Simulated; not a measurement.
## Single-point calculation of C20H12Se5

The run: single-point calculation of C20H12Se5, multiplicity 3. Method and program: UKS PBE0-D4/def2-TZVP.

The geometry comes from this level: PBE-D4/def2-SVP.

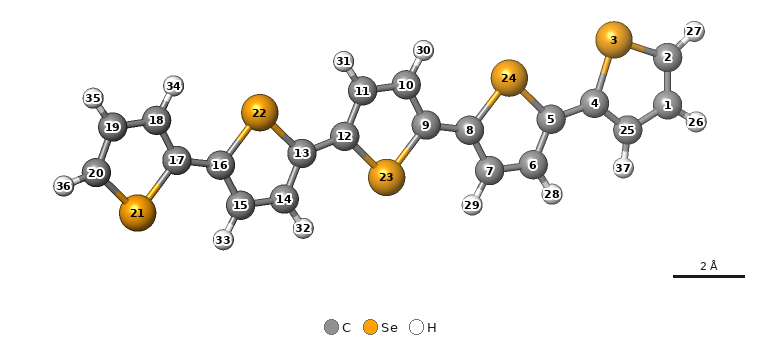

*The input geometry (ball-and-stick view, seen at a tilt; atoms are numbered from 1 in the order of the input).*

Bond lengths as drawn: C–C 1.38 to 1.44 Å, C–H 1.10 Å and C–Se 1.87 to 1.90 Å.

## Input
```yaml
crystal:
  periodic: [false, false, false]
  atoms:
    - {symbol: C, position_ang: [-9.092794, -0.567272, -0.116021]}
    - {symbol: C, position_ang: [-9.093476, -0.847355, 1.235175]}
    - {symbol: Se, position_ang: [-7.357947, -0.876783, 1.927246]}
    - {symbol: C, position_ang: [-6.727783, -0.474983, 0.184440]}
    - {symbol: C, position_ang: [-5.325105, -0.320752, -0.115594]}
    - {symbol: C, position_ang: [-4.743893, -0.021126, -1.347859]}
    - {symbol: C, position_ang: [-3.332696, 0.072701, -1.361762]}
    - {symbol: C, position_ang: [-2.687587, -0.144739, -0.143647]}
    - {symbol: C, position_ang: [-1.285749, -0.117377, 0.155360]}
    - {symbol: C, position_ang: [-0.639226, -0.332801, 1.373302]}
    - {symbol: C, position_ang: [0.771463, -0.237284, 1.354703]}
    - {symbol: C, position_ang: [1.351040, 0.061039, 0.120764]}
    - {symbol: C, position_ang: [2.735703, 0.222207, -0.215406]}
    - {symbol: C, position_ang: [3.308758, 0.520161, -1.451862]}
    - {symbol: C, position_ang: [4.719956, 0.617498, -1.476344]}
    - {symbol: C, position_ang: [5.371637, 0.404444, -0.263044]}
    - {symbol: C, position_ang: [6.781041, 0.435496, 0.026296]}
    - {symbol: C, position_ang: [7.434834, 0.219692, 1.236286]}
    - {symbol: C, position_ang: [8.856143, 0.320793, 1.200194]}
    - {symbol: C, position_ang: [9.387767, 0.620479, -0.036786]}
    - {symbol: Se, position_ang: [8.054621, 0.810371, -1.333050]}
    - {symbol: Se, position_ang: [4.098267, 0.035384, 1.094719]}
    - {symbol: Se, position_ang: [-0.003980, 0.251311, -1.196495]}
    - {symbol: Se, position_ang: [-3.976254, -0.514617, 1.200617]}
    - {symbol: C, position_ang: [-7.805862, -0.363945, -0.691919]}
    - {symbol: H, position_ang: [-10.021555, -0.506581, -0.702344]}
    - {symbol: H, position_ang: [-9.955785, -1.038336, 1.885527]}
    - {symbol: H, position_ang: [-5.351145, 0.132541, -2.251124]}
    - {symbol: H, position_ang: [-2.768295, 0.304405, -2.278060]}
    - {symbol: H, position_ang: [-1.200795, -0.563101, 2.291594]}
    - {symbol: H, position_ang: [1.382661, -0.388216, 2.257586]}
    - {symbol: H, position_ang: [2.693553, 0.669525, -2.352250]}
    - {symbol: H, position_ang: [5.276754, 0.847663, -2.397535]}
    - {symbol: H, position_ang: [6.881473, -0.014197, 2.158685]}
    - {symbol: H, position_ang: [9.485055, 0.171571, 2.090040]}
    - {symbol: H, position_ang: [10.444327, 0.746697, -0.303671]}
    - {symbol: H, position_ang: [-7.665123, -0.134512, -1.757741]}
basis:
  gaussian: {orbitals: def2-TZVP, fitting: {mean_field: def2-universal-jkfit}}
magnetization: {spin_polarized: true, initial_magnetization: 2}
hamiltonian: {xc: pbe0, dispersion: d4}
scf: {omitted_lower_state_checks: [starts]}
output: {orbitals: {seedname: orbitals}}
```

Machine: 2 CPU threads and a GPU, shared host.

Command:
```bash
dft run in.yaml --threads 2 --pin off --events-out ev --progress --plain --max-ram 22528MiB --backend cuda --devices 0, --max-vram 18GiB
```

## Log
```
Functional definition: PBE0
  name "PBE0"
  cite "Adamo & Barone, J. Chem. Phys. 110, 6158 (1999) doi:10.1063/1.478522"
  cite "Perdew, Burke & Ernzerhof, Phys. Rev. Lett. 77, 3865 (1996) doi:10.1103/PhysRevLett.77.3865"
  parent pbe
  parameter a = 0.25
  parameter kappa = 0.804
  parameter beta = 0.06672455060314922
  exchange = (1 - a)*pbe_x(kappa = kappa, mu = beta*pi^2/3) + a*exact_x
  correlation = pbe_c(beta = beta)
these checks for a lower state are left out or cut short: starts
3046 factors; integrals over basis functions are off by at most 3.1e-1 eV
mean field evaluation 1: about -347560.1431 eV, gradient 1.1e2 eV
mean field evaluation 2: about -347269.5804 eV, gradient 2.3e2 eV
mean field evaluation 4: about -347539.5522 eV, gradient 8.5e1 eV
mean field evaluation 8: about -347624.1707 eV, gradient 1.4e0 eV
mean field evaluation 16: about -347624.2088 eV, gradient 1.7e-5 eV
mean field -347624.20877548 eV, -12774.9540443474 hartree, gradient 9.6e-6 eV, S^2 2.052835; 0 other end points of the search recorded, 0 dependent functions left out
reference -347624.20884070 eV, -12774.9540467439 hartree; 152, 150 occupied and 780, 782 virtual orbitals, 3046 factors
Total energy: -347625.84640396 eV, -12775.0142260837 hartree
Checks for a lower state left out: starts
```

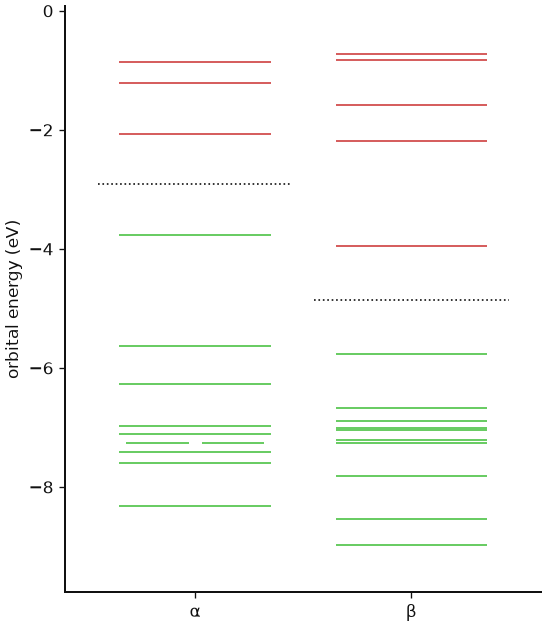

*Orbital energies near the frontier for α and β spins; the dotted line parts filled from empty levels, and levels within 0.02 eV of each other stand side by side.*

α: highest filled −3.76 eV, lowest empty −2.06 eV, 1.70 eV apart; β: highest filled −5.76 eV, lowest empty −3.95 eV, 1.81 eV apart.

## Results in brief

- outcome: converged
- total energy: −347625.8464 eV
- mean-field energy: −347624.2088 eV
- dispersion energy: −1.6376 eV
- ⟨S²⟩: 2.053
- SCF solution under orbital rotations: stable
- HOMO (either spin): −3.76 eV
- LUMO (either spin): −3.95 eV
- wall time: 16 s (CPU time 17 s)
- peak memory: 1.7 GiB

Hardware: one NVIDIA H100 GPU, with 2 threads of AMD EPYC 7R13. The machine and GPU were shared with other jobs. The program was a development build.
